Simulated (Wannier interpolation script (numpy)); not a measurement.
# FePt under strain: anomalous Hall conductivity

Tetraferroplatinum (FePt) in the tetragonal space group P4/mmm; a = 2.724 Å and c = 3.720 Å. Bands with spin–orbit coupling from PBE in Quantum ESPRESSO were turned into Wannier functions on 5 × 5 × 4 k-points and interpolated to 90 × 90 × 72 for the sum, with Fermi occupations at 300 K. Counted along the magnetisation. The other runs stretch or squeeze this cell along z and keep its volume.

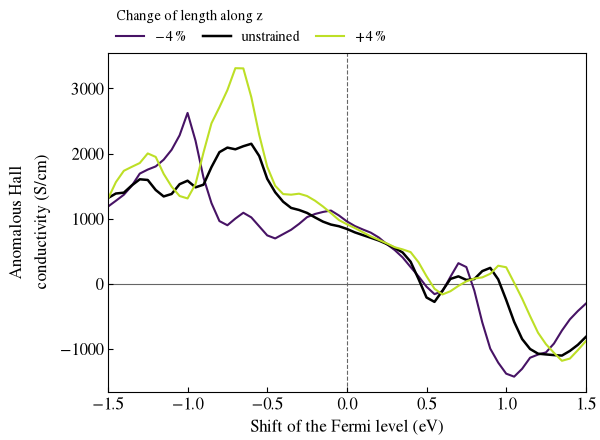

```
change of length along z  spin moment (μB a cell)  anomalous Hall conductivity at the Fermi level (S/cm)
                    −4 %                     3.42                                                    958
              unstrained                     3.33                                                    842
                    +4 %                     3.25                                                    913
```

At the Fermi level the anomalous Hall conductivity doesn't change in one direction: it is highest, 958 S/cm, at −4 % and lowest, 842 S/cm, in the unstrained cell. Each curve has its own Fermi level as zero. The sum holds the intrinsic contribution only, without scattering.

Values given without a source come from calculations.

Wall times in the study that this comes from, which may hold more runs than are used here (PBE, spin-orbit, FePt, 2 atoms, cutoff 1047.6 eV), on shared hosts:

| program | run | k-mesh | hardware | runs | wall time |
| --- | --- | --- | --- | --- | --- |
| Quantum ESPRESSO's pw.x | SCF | 8×8×6 | 4 MPI ranks of Intel Xeon at 2.70GHz | 3 | 60 s to 1.7 min each |
| Quantum ESPRESSO's pw.x | states at fixed density | 5×5×4 | 4 MPI ranks of Intel Xeon at 2.70GHz | 3 | 1.9 to 2.7 min each |
| Wannier interpolation script | sums over meshes up to 90×90×72 | 5×5×4 | 4 threads of Intel Xeon at 2.70GHz | 3 | 2.3 to 2.4 min each |

Each time is that of one step. Some steps read the files of earlier runs, which need not all be listed here.
